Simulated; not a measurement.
**N_i (6-fold void) (+1) in a 72-atom cell of GaN (P6_3mc)**

Aim: the structure, spin and electronic states of N_i (6-fold void) in GaN (P6_3mc) with charge +1. The model is a cell of 72 host atoms with 1 N put in.

Main program and level: unnamed code; plane-wave PAW DFT, r2SCAN and PBEsol; relaxation and single points of a defect supercell at fixed charge in a uniform background.

### 1. The starting structure

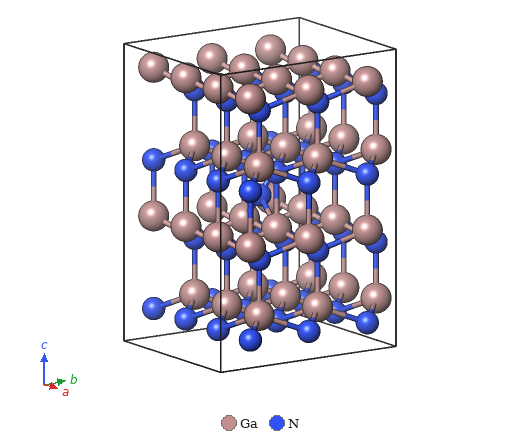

The starting structure, seen slightly off an axis (gallium pink, nitrogen blue). Some periodic images of atoms are drawn too.

The cell holds 73 atoms: 36 Ga and 37 N. Its edges and angles: a = 9.550 Å, b = 9.550 Å, c = 10.368 Å, α = 90.0°, β = 90.0°, γ = 120.0°. It derives from GaN (space group P6_3mc). Nearest the centre at fractional (0.721, 0.776, 0.344): N73 at 0.00 Å, Ga65 at 1.87 Å, N67 at 1.87 Å, Ga41 at 1.87 Å, N43 at 1.87 Å, N68 at 1.87 Å, Ga66 at 1.87 Å, N35 at 2.91 Å. The cell carries charge +1.

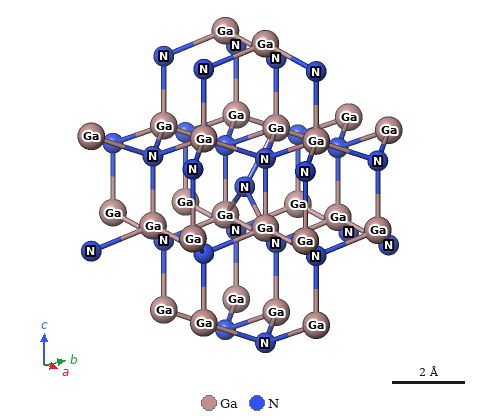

The atoms within 5 Å of the centre.

Structure file:

```xyz
73
Lattice="9.5498 0.0000 0.0000 -4.7749 8.2704 0.0000 0.0000 0.0000 10.3677" Properties=species:S:1:pos:R:3 pbc="T T T"
Ga    1.5916    0.9189    2.5873
Ga    0.0000    1.8379    5.1792
N     1.5916    0.9189    4.5405
N     0.0000    1.8379    1.9486
Ga    1.5916    0.9189    7.7711
Ga    0.0000    1.8379   10.3630
N     1.5916    0.9189    9.7243
N     0.0000    1.8379    7.1324
Ga    0.0000    3.6757    2.5873
Ga   -1.5916    4.5947    5.1792
N     0.0000    3.6757    4.5405
N    -1.5916    4.5947    1.9486
Ga    0.0000    3.6757    7.7711
Ga   -1.5916    4.5947   10.3630
N     0.0000    3.6757    9.7243
N    -1.5916    4.5947    7.1324
Ga   -1.5916    6.4325    2.5873
Ga   -3.1833    7.3515    5.1792
N    -1.5916    6.4325    4.5405
N    -3.1833    7.3515    1.9486
Ga   -1.5916    6.4325    7.7711
Ga   -3.1833    7.3515   10.3630
N    -1.5916    6.4325    9.7243
N    -3.1833    7.3515    7.1324
Ga    4.7749    0.9189    2.5873
Ga    3.1833    1.8379    5.1792
N     4.7749    0.9189    4.5405
N     3.1833    1.8379    1.9486
Ga    4.7749    0.9189    7.7711
Ga    3.1833    1.8379   10.3630
N     4.7749    0.9189    9.7243
N     3.1833    1.8379    7.1324
Ga    3.1833    3.6757    2.5873
Ga    1.5916    4.5947    5.1792
N     3.1833    3.6757    4.5405
N     1.5916    4.5947    1.9486
Ga    3.1833    3.6757    7.7711
Ga    1.5916    4.5947   10.3630
N     3.1833    3.6757    9.7243
N     1.5916    4.5947    7.1324
Ga    1.5916    6.4325    2.5873
Ga    0.0000    7.3515    5.1792
N     1.5916    6.4325    4.5405
N     0.0000    7.3515    1.9486
Ga    1.5916    6.4325    7.7711
Ga    0.0000    7.3515   10.3630
N     1.5916    6.4325    9.7243
N     0.0000    7.3515    7.1324
Ga    7.9582    0.9189    2.5873
Ga    6.3665    1.8379    5.1792
N     7.9582    0.9189    4.5405
N     6.3665    1.8379    1.9486
Ga    7.9582    0.9189    7.7711
Ga    6.3665    1.8379   10.3630
N     7.9582    0.9189    9.7243
N     6.3665    1.8379    7.1324
Ga    6.3665    3.6757    2.5873
Ga    4.7749    4.5947    5.1792
N     6.3665    3.6757    4.5405
N     4.7749    4.5947    1.9486
Ga    6.3665    3.6757    7.7711
Ga    4.7749    4.5947   10.3630
N     6.3665    3.6757    9.7243
N     4.7749    4.5947    7.1324
Ga    4.7749    6.4325    2.5873
Ga    3.1833    7.3515    5.1792
N     4.7749    6.4325    4.5405
N     3.1833    7.3515    1.9486
Ga    4.7749    6.4325    7.7711
Ga    3.1833    7.3515   10.3630
N     4.7749    6.4325    9.7243
N     3.1833    7.3515    7.1324
N     3.1833    6.4138    3.5639
```

Known beforehand: the electronic dielectric constant, (5.83, 5.83, 6.02), and the static one, (10.10, 10.10, 11.19), computed on the host (DFPT, PBEsol, on the r2SCAN cell), and a cell off the functional's own equilibrium shifts the ionic part.

The cell's shortest repeat is 9.5 Å.

Spin is on, and the cell's moment is fixed at 2 μB.

### 2. Geometry, r2SCAN

Each atom starts 0.05 Å or so off its site in a random direction: a symmetric start keeps its symmetry, and would miss off-centre moves and Jahn–Teller distortions. Forces are taken at one point at (¼, ¼, ¼). The cell holds 1 electron fewer than the neutral one, with a uniform background that keeps it neutral on the whole. The moment is locked at 2 μB to get this spin state; other moments, where tried, are runs of their own.

Input file qp1_M2.relax/input.yaml:

```yaml
crystal:
  lattice:
    - [3.18327254, 0.0, 0.0]
    - [-1.59163627, 2.75679489, 0.0]
    - [0.0, 0.0, 5.18383161]
  atoms:
    - { symbol: Ga, position: [0.66666667, 0.33333333, 0.49910624] }
    - { symbol: Ga, position: [0.33333333, 0.66666667, 0.99910624] }
    - { symbol: "N", position: [0.66666667, 0.33333333, 0.87589376] }
    - { symbol: "N", position: [0.33333333, 0.66666667, 0.37589376] }
  supercell: [3, 3, 2]
  defects:
    - { interstitial: { symbol: "N", position: [0.72109, 0.775513, 0.34375] } }
total_charge: 1
basis:
  ecutwfc: 500
  xc_grid: 2
hamiltonian:
  xc: r2scan
  pseudopotentials: { kind: paw, paw: { folder: soft_1 } }
kpoints:
  mp_grid: { grid: [1, 1, 1], shift: [0.25, 0.25, 0.25] }
magnetization:
  spin_polarized: true
  initial_magnetization: 2
  spin_locking: { lock_magnetization: hard }
scf:
  occupations: { method: fixed }
  max_iter: 60
output:
  forces: true
  charged_corrections: { epsilon: [5.83, 5.83, 6.02], static_epsilon: [10.1, 10.1, 11.19] }
relax:
  f_tol: 0.02
  max_steps: 80
  random_displacement: { amplitude: 0.05, seed: 4266 }
checkpoint:
  write: "../qp1_M2.relax.run"
  compress: false
  write_wavefunctions: true
  write_every: 100000
```

Run with:

```bash
> dft run input.yaml --threads 6 --pin off --max-ram 37683MiB --backend cuda --events-out ev --progress --plain --runs-dir out
```

Numbers of over 12 decimals in the logs are rounded to 6 here.

The program printed:

```text
[... repeated set-up lines and file paths are left out, and long positions are rounded to six places ...]
Warning: This run holds its total moment fixed (magnetization.spin_locking.lock_magnetization: hard) and mixes its density by anderson or broyden (scf.mixing.algorithm, typed or taken by auto). [...]
Engine: dft, x86_64-unknown-linux-gnu
Pseudopotentials: kind: paw
Pseudopotential: Ga, paw, valence charge 13, recommended cutoff 500 eV (meta_gga), soft_1/Ga.paw
Pseudopotential: N, paw, valence charge 5, recommended cutoff 500 eV (meta_gga), soft_1/N.paw
Functional definition: r2SCAN
  parameter k0 = 0.174
  parameter k1 = 0.065
  parameter a1 = 4.9479
  exchange = r2scan_x(k0 = k0, k1 = k1, a1 = a1)
  correlation = r2scan_c
device memory: the entry about to start is reckoned to put 7.6 GiB on a device that reports 72.2 GiB free
GPU FFT provider: cuFFT
GPU libraries: cuBLAS 13.8.2, cuFFT 12.4.0, cuSOLVER 12.3.4
Crystal: 73 atoms, lattice volume = 818.845 Å³
Basis set: ecut = 500 eV, 20899 PW (Γ), exchange–correlation on 144×144×160 points (8 copies of the dense FFT grid, shifted against one another)
Bands: 400, of which v1, the nominal top of the filled ones, is band 326 counted from 1 (325 counted from 0)
Symmetry: 1 space group operations
k-points: 1
Non-local potential: Ga, projectors of the file, l = 0: 2, l = 1: 2, l = 2: 3, l = 3: 1
Non-local potential: N, projectors of the file, l = 0: 2, l = 1: 2, l = 2: 1
PAW form: soft (Blöchl's): semilocal exchange-correlation on the pseudo side does not see the compensation charge
PAW frozen core: Ga, regenerated for the run's functional (the file was generated under x = pbe(κ = 0.804, μ = 0.219515), c = pbe(β = 0.066725))
PAW frozen core: N, regenerated for the run's functional (the file was generated under x = pbe(κ = 0.804, μ = 0.219515), c = pbe(β = 0.066725))
PAW one-centre angular grid: Ga, 590 points (default); XC on 160 Gauss nodes
PAW one-centre angular grid: N, 302 points (default); XC on 160 Gauss nodes
Initial density: superposition of atomic densities (chi_scale 0.1, normalization cell, long waves kept (reshape's long-wave potential 0.25 eV rms))
Starting moments: Σ|m| = 2 μB on 73 of 73 sites
Initial wavefunctions: pseudopotential atomic-orbital guess
GPU buffer pool allocated for 414720 grid points (all kernels)
GPU transforms: local potential: pruned to the plane-wave sphere, on 72×72×75; band sums: pruned to the plane-wave sphere, on 72×72×80
Functional: x = r2scan, c = r2scan; τ floored in thin density (d = 2e-4 eV/Å³)
SCF iter   1: F=—  HF=-150754.731860 eV  |F-HF|=—  |Δ(HF+E_count)|=         —  Δρ=6.34e-2 (↑5.97e-2 ↓6.34e-2)  dr2=9.74e1  dr2_τ=2.62e0  dr2_m=8.60e-1  M=2.000 μB ∫|m|=2.114 μB  β_m=1.20  ethr=3.10e-3  ⟨swp⟩=4.0  Hψ=2128  notcnv=0  defer=136
preconditioner: auto → Resta (q_TF=auto, 2.627 Å⁻¹)  ε∞=4.4  [insulator: Δε(μ)=0.948 eV  Ē_g=18.017 eV  n_scr=236 (ndim 8)  ℏωp=33.1 eV  f_vac=0.000  ε∞_Penn≈4.4]
spin=Collinear: Resta preconditioning applied to the charge; magnetization (m = ρ↑ − ρ↓) channel mixes plain (no charge-response kernel on spin).
SCF iter   2: F=—  HF=-150738.638792 eV  |F-HF|=—  |Δ(HF+E_count)|=    1.61e1  Δρ=3.90e-2 (↑3.90e-2 ↓3.81e-2)  dr2=3.49e1  dr2_τ=1.45e-1  dr2_m=2.00e-2  M=2.000 μB ∫|m|=2.276 μB  β_m=1.20  ethr=3.10e-3  ⟨swp⟩=2.5  Hψ=1534  notcnv=0  defer=139  κ⁻¹=1.0e0(r=1)
SCF iter   3: F=—  HF=-150735.424636 eV  |F-HF|=—  |Δ(HF+E_count)|=    3.21e0  Δρ=1.84e-2 (↑1.72e-2 ↓1.84e-2)  dr2=5.82e0  dr2_τ=3.40e-2  dr2_m=1.87e-2  M=2.000 μB ∫|m|=2.261 μB  β_m=1.20  ethr=3.10e-3  ⟨swp⟩=2.0  Hψ=1194  notcnv=0  defer=140  κ⁻¹=7.9e-2(r=2)
SCF iter   4: F=—  HF=-150735.233511 eV  |F-HF|=—  |Δ(HF+E_count)|=   1.91e-1  Δρ=9.87e-3 (↑9.87e-3 ↓9.57e-3)  dr2=1.81e0  dr2_τ=1.65e-2  dr2_m=3.98e-3  M=2.000 μB ∫|m|=2.224 μB  β_m=1.20  ethr=8.92e-4  ⟨swp⟩=2.0  Hψ=1529  notcnv=0  defer=143  κ⁻¹=1.5e-2(r=3)
SCF iter   5: F=—  HF=-150735.119618 eV  |F-HF|=—  |Δ(HF+E_count)|=   1.14e-1  Δρ=3.08e-3 (↑2.84e-3 ↓3.08e-3)  dr2=2.08e-1  dr2_τ=2.08e-3  dr2_m=5.95e-3  M=2.000 μB ∫|m|=2.212 μB  β_m=1.20  ethr=2.77e-4  ⟨swp⟩=3.0  Hψ=1322  notcnv=0  defer=144  κ⁻¹=1.4e-3(r=4)
SCF iter   6: F=—  HF=-150735.156000 eV  |F-HF|=—  |Δ(HF+E_count)|=   3.64e-2  Δρ=2.02e-3 (↑1.86e-3 ↓2.02e-3)  dr2=6.82e-2  dr2_τ=7.03e-4  dr2_m=1.17e-3  M=2.000 μB ∫|m|=2.218 μB  β_m=1.20  ethr=3.18e-5  ⟨swp⟩=3.0  Hψ=1423  notcnv=0  defer=144  κ⁻¹=1.2e-3(r=5)
SCF iter   7: F=—  HF=-150735.188220 eV  |F-HF|=—  |Δ(HF+E_count)|=   3.22e-2  Δρ=1.32e-3 (↑1.32e-3 ↓1.30e-3)  dr2=2.75e-2  dr2_τ=1.90e-4  dr2_m=2.75e-4  M=2.000 μB ∫|m|=2.217 μB  β_m=1.20  ethr=1.05e-5  ⟨swp⟩=3.0  Hψ=1322  notcnv=0  defer=144  κ⁻¹=1.7e-4(r=6)
SCF iter   8: F=—  HF=-150735.199991 eV  |F-HF|=—  |Δ(HF+E_count)|=   1.18e-2  Δρ=7.66e-4 (↑7.14e-4 ↓7.66e-4)  dr2=8.38e-3  dr2_τ=7.09e-5  dr2_m=1.13e-4  M=2.000 μB ∫|m|=2.217 μB  β_m=1.20  ethr=4.21e-6  ⟨swp⟩=2.0  Hψ=1319  notcnv=0  defer=144  κ⁻¹=7.6e-5(r=7)
SCF iter   9: F=—  HF=-150735.199170 eV  |F-HF|=—  |Δ(HF+E_count)|=   8.21e-4  Δρ=1.66e-4 (↑1.58e-4 ↓1.66e-4)  dr2=4.94e-4  dr2_τ=5.22e-6  dr2_m=1.94e-5  M=2.000 μB ∫|m|=2.218 μB  β_m=1.20  ethr=1.28e-6  ⟨swp⟩=2.0  Hψ=1390  notcnv=0  defer=144  κ⁻¹=9.8e-6(r=8)
SCF iter  10: F=—  HF=-150735.199399 eV  |F-HF|=—  |Δ(HF+E_count)|=   2.29e-4  Δρ=9.10e-5 (↑9.10e-5 ↓8.97e-5)  dr2=1.21e-4  dr2_τ=1.32e-6  dr2_m=1.50e-6  M=2.000 μB ∫|m|=2.217 μB  β_m=1.20  ethr=7.58e-8  ⟨swp⟩=2.0  Hψ=1310  notcnv=0  defer=144  κ⁻¹=7.0e-6(r=8)
SCF iter  11: F=—  HF=-150735.199635 eV  |F-HF|=—  |Δ(HF+E_count)|=   2.37e-4  Δρ=5.40e-5 (↑5.15e-5 ↓5.40e-5)  dr2=3.91e-5  dr2_τ=4.39e-7  dr2_m=3.64e-7  M=2.000 μB ∫|m|=2.217 μB  β_m=1.20  ethr=1.86e-8  ⟨swp⟩=2.0  Hψ=1313  notcnv=0  defer=144  κ⁻¹=6.8e-6(r=8)
SCF iter  12: F=—  HF=-150735.199733 eV  |F-HF|=—  |Δ(HF+E_count)|=   9.83e-5  Δρ=3.10e-5 (↑2.96e-5 ↓3.10e-5)  dr2=1.39e-5  dr2_τ=1.28e-7  dr2_m=9.61e-8  M=2.000 μB ∫|m|=2.217 μB  β_m=1.20  ethr=5.99e-9  ⟨swp⟩=2.0  Hψ=1310  notcnv=0  defer=144  κ⁻¹=3.5e-6(r=8)
SCF iter  13: F=-150735.199762 eV  HF=-150735.199761 eV  |F-HF|=2.53e-7  |Δ(HF+E_count)|=   2.79e-5  Δρ=1.35e-5 (↑1.35e-5 ↓1.34e-5)  dr2=3.80e-6  dr2_τ=2.45e-8  dr2_m=3.52e-8  M=2.000 μB ∫|m|=2.217 μB  ethr=1.53e-9  ⟨swp⟩=3.0  Hψ=2112  notcnv=0
SCF 1 converged in 13 iterations: F = -150735.199762 eV  dr2 = 3.80e-6
  greatest PAW one-centre occupation: 0.995 electrons in one spin orbital (limit 2), on the Ga atom at site 65 (counted from 0), in its partial waves of l = 2
[...]
SCF iter   3: F=—  HF=-150742.850037 eV  |F-HF|=—  |Δ(HF+E_count)|=   9.13e-7  Δρ=1.18e-4 (↑1.18e-4 ↓1.18e-4)  dr2=1.81e-4  dr2_τ=7.06e-7  dr2_m=4.16e-7  M=2.000 μB ∫|m|=2.159 μB  β_m=1.20  ethr=6.03e-8  ⟨swp⟩=2.0  Hψ=1252  notcnv=0  defer=134  κ⁻¹=3.4e-2(r=2)
SCF iter   4: F=—  HF=-150742.850036 eV  |F-HF|=—  |Δ(HF+E_count)|=   1.15e-6  Δρ=3.69e-5 (↑3.68e-5 ↓3.69e-5)  dr2=2.28e-5  dr2_τ=1.73e-7  dr2_m=5.48e-7  M=2.000 μB ∫|m|=2.159 μB  β_m=1.20  ethr=2.77e-8  ⟨swp⟩=2.0  Hψ=1268  notcnv=0  defer=134  κ⁻¹=8.1e-3(r=3)
SCF iter   5: F=—  HF=-150742.852532 eV  |F-HF|=—  |Δ(HF+E_count)|=   2.50e-3  Δρ=1.56e-5 (↑1.56e-5 ↓1.41e-5)  dr2=5.65e-6  dr2_τ=3.91e-8  dr2_m=5.53e-8  M=2.000 μB ∫|m|=2.159 μB  β_m=1.20  ethr=3.50e-9  ⟨swp⟩=2.0  Hψ=1312  notcnv=0  defer=134  κ⁻¹=1.3e-3(r=4)
SCF iter   6: F=—  HF=-150742.852534 eV  |F-HF|=—  |Δ(HF+E_count)|=   1.88e-6  Δρ=1.00e-5 (↑9.04e-6 ↓1.00e-5)  dr2=2.11e-6  dr2_τ=1.16e-8  dr2_m=2.18e-8  M=2.000 μB ∫|m|=2.159 μB  β_m=1.20  ethr=8.66e-10  ⟨swp⟩=2.0  Hψ=1313  notcnv=0  defer=134  κ⁻¹=2.5e-4(r=5)
SCF iter   7: F=—  HF=-150742.852534 eV  |F-HF|=—  |Δ(HF+E_count)|=   3.80e-7  Δρ=2.84e-6 (↑2.82e-6 ↓2.84e-6)  dr2=2.07e-7  dr2_τ=2.50e-9  dr2_m=3.78e-9  M=2.000 μB ∫|m|=2.159 μB  β_m=1.20  ethr=3.24e-10  ⟨swp⟩=2.0  Hψ=1318  notcnv=0  defer=134  κ⁻¹=6.4e-5(r=6)
SCF iter   8: F=-150742.852534 eV  HF=-150742.852534 eV  |F-HF|=6.61e-8  |Δ(HF+E_count)|=   1.25e-8  Δρ=1.29e-6 (↑1.19e-6 ↓1.29e-6)  dr2=2.99e-8  dr2_τ=3.43e-10  dr2_m=4.34e-10  M=2.000 μB ∫|m|=2.159 μB  ethr=1.53e-11  ⟨swp⟩=4.0  Hψ=2115  notcnv=0
SCF 10 converged in 8 iterations: F = -150742.852534 eV  dr2 = 2.99e-8
relax step  10: F+E_penalty+E_count = -150742.85253410 eV  Δ(F+E_penalty+E_count) = -2.516e-4 eV  max|allowed force component| = 1.876e-2 eV/Å  Δτ_max = 0.0094 Å  (8 SCF iters, accepted)
NSCF: frozen V_eff on 1 k-points
the band table was solved once a step of the walk had ended and its energy, with any forces and stress, was formed, with the checks that follow a solve (3797 applications of the Hamiltonian). They found nothing against the state; [...]
iter 1 solved again at ethr=4.69e-12 eV; its pass at ethr=3.10e-3 eV (dr2=3.06e-8 eV) is discarded
SCF iter   1: F=—  HF=-150742.852534 eV  |F-HF|=—  |Δ(HF+E_count)|=         —  Δρ=1.29e-6 (↑1.19e-6 ↓1.29e-6)  dr2=2.99e-8  dr2_τ=3.43e-10  dr2_m=4.33e-10  M=2.000 μB ∫|m|=2.159 μB  β_m=1.20  ethr=4.69e-12  ⟨swp⟩=2.0  Hψ=2870  notcnv=0
SCF iter   2: F=-150742.852534 eV  HF=-150742.852534 eV  |F-HF|=3.75e-8  |Δ(HF+E_count)|=   3.79e-8  Δρ=9.30e-7 (↑9.05e-7 ↓9.30e-7)  dr2=1.65e-8  dr2_τ=1.44e-10  dr2_m=2.12e-11  M=2.000 μB ∫|m|=2.159 μB  ethr=4.59e-12  ⟨swp⟩=3.0  Hψ=1818  notcnv=0
SCF 11 converged in 2 iterations: F = -150742.852534 eV  dr2 = 1.65e-8
NSCF: frozen V_eff on 1 k-points
the band table was solved once a step of the walk had ended and its energy, with any forces and stress, was formed, with the checks that follow a solve (2848 applications of the Hamiltonian). They found nothing against the state; [...]
SCF converged after 2 iterations
Stability not checked: this state was not tested for a lower state beside it, because the mixer in use, unlike msr1, does not test its closes by its own steps (another_mixer; see scf.mixing.algorithm and scf.lower_state_search)
Magnetization: 2.0000 μB (327.0000 up, 325.0000 down)
Absolute magnetization: 2.1610 μB (∫|ρ↑−ρ↓|, with the PAW one-centre terms)
Spin contamination: 0.0114 ħ² per cell (⟨S²⟩ above its minimum at these occupations)
Per-site moments (μB) at R_I (Å): [(-0.000159467, 0.799817), (-4.60947053664704e-5, 0.797392), (-0.000184873, 0.799090), [... 70 left out ...]
Free energy (F): -150742.852534 eV
Harris-Foulkes:  -150742.852534 eV  (|F-HF|=3.75e-8)
Internal energy: -150742.852534 eV  (E = F + TS)
E sigma→0 (E₀):  -150742.852534 eV
Fermi energy:    9.875452 (↑ 9.875452, ↓ 9.235652) eV
--- Per-component energies (eV) ---
  E_band       = -493.576549
  E_kinetic    = 8788.429172
  E_local      = -51078.873058  (includes V_loc(G=0)·N_el)
  E_nonlocal   = -1872.637581
  E_hartree    = 32402.242921
  E_xc         = -4224.514677
  E_vxc        = -5116.675268  (∫ρ·V_xc dr)
  E_paw        = -77221.258368  (= ΣΔE_a)
  E_vpaw       = -16297.482919  (= ΣTr[D̂ρ^β])
  E_aug_tail   = 0.000913  (compensation charges beyond the density's cutoff)
  E_vtau       = 279.177209  (kinetic-family band-sum trace: ∫τ·v_τ [+ j·A + Jᵃ·Aᵃ] dr)
  E_ewald      = -57511.637606
  E_core_change = -24.604250  (= ΣΔE_core)
  E_smearing   = -0.000000  (= −TS)
  E_closure    = 0.000000  (closes the sum)
  E_deformation_potential = 18.227234  (in the stress; not in F)
  Σ components = -150742.852534   (vs F -150742.852534, Δ=0.00e0)
--- Forces (eV/Å), atoms counted from 1 ---
  atom   1  Ga     0.00063504     0.00314381    -0.00252242
  atom   2  Ga     0.00108141    -0.00179083     0.00008676
  [... 30 atoms left out ...]
  atom  33  Ga     0.00089434     0.00682595    -0.00045946
  [... 1 atom left out ...]
  atom  35  N      0.00060713    -0.00174010     0.00435475
  [... 5 atoms left out ...]
  atom  41  Ga     0.00147285     0.00543221    -0.00777684
  [... 1 atom left out ...]
  atom  43  N      0.00384860    -0.00129847     0.00319135
  [... 16 atoms left out ...]
  atom  60  N      0.00640227    -0.00634530     0.00076516
  [... 4 atoms left out ...]
  atom  65  Ga    -0.00644799    -0.00066881     0.00077368
  atom  66  Ga     0.00312697    -0.00062216    -0.00281262
  atom  67  N     -0.00131536    -0.00164437     0.00471016
  atom  68  N     -0.01561559    -0.00723236    -0.01816045
  [... 4 atoms left out ...]
  atom  73  N     -0.00131581     0.00592900     0.01878099
  max |Σ_I F_I| component: 6.04e-3 eV/Å
--- Charged-cell corrections in eV (Makov–Payne, q = +1.000 e, ε = [10.100, 10.100, 11.190]) ---
  F (periodic)     = -150742.852534  (uncorrected; the corrections below are reported, never added to it)
  E_corr1          = +0.209877  (monopole, q²α_M/2ε̄L, of the cell on which ε is isotropic)
  F Makov-Payne    = -150742.642657  (F + E_corr1; no measured alignment; for a localised charge, not one spread in a band: unchecked)
  no potential alignment in this run, which stands beside a crystal: run the host's input off dft write-host-input, and read the two finished runs by dft place-levels (neither reads a slab, a wire or a sheet, whose cell leaves a vacuum)
--- Band table (eV) ---
  k-point 0 ↑: bands = ["-12.5273", "-7.0753", "-6.8953", "-6.8681", [... 392 left out ...] "18.8196", "18.9503", "19.0281", "19.1295"]
  k-point 0 ↓: bands = ["-11.5191", "-7.0571", "-6.8716", "-6.8488", [... 392 left out ...] "18.8683", "19.0086", "19.0708", "19.1956"]
--- Relaxed structure (10 steps of the walk, 10 accepted, 0 SCFs on fresh bases) ---
  F+E_penalty+E_count = -150742.85253410 eV   max|allowed force component| = 1.876e-2 eV/Å
  atoms:
    - { symbol: Ga, position: [0.220899, 0.108229, 0.252968] }
    - { symbol: Ga, position: [0.111527, 0.220084, 0.501953] }
    [... 30 atoms left out ...]
    - { symbol: Ga, position: [0.552930, 0.438499, 0.252839] }
    [... 1 atom left out ...]
    - { symbol: N, position: [0.553998, 0.441702, 0.440920] }
    [... 5 atoms left out ...]
    - { symbol: Ga, position: [0.522249, 0.754087, 0.265604] }
    [... 1 atom left out ...]
    - { symbol: N, position: [0.548007, 0.771802, 0.448410] }
    [... 16 atoms left out ...]
    - { symbol: N, position: [0.774789, 0.546453, 0.190070] }
    [... 4 atoms left out ...]
    - { symbol: Ga, position: [0.899381, 0.754321, 0.265997] }
    - { symbol: Ga, position: [0.775404, 0.884367, 0.499597] }
    - { symbol: N, position: [0.890343, 0.771983, 0.448769] }
    - { symbol: N, position: [0.805484, 0.946108, 0.152496] }
    [... 4 atoms left out ...]
    - { symbol: N, position: [0.746149, 0.824382, 0.226902] }
```

Elapsed: 23 s, on 1 × NVIDIA H100 80GB HBM3 with 6 threads of AMD EPYC 7R13 (Zen 3), shared host; peak memory 2.4 GiB; 43 s of CPU time.

[end of part 1 of 2]

[Logs are printed without paths, hosts, clocks, repeated set-up lines and the standing remarks that a program may print on its own settings, such as how far it seeks lower states.]

[Hosts, paths, dates, database ids (printed as entryN), source tags and the programs' standing remarks are cut or masked in the printed files.]

[A defect's name tells the site on which it was built; relaxed atoms can leave that site.]

[For some hosts the program warned that the k-mesh of the response run may be too coarse for force constants and the static dielectric constant; such warnings are not shown here.]
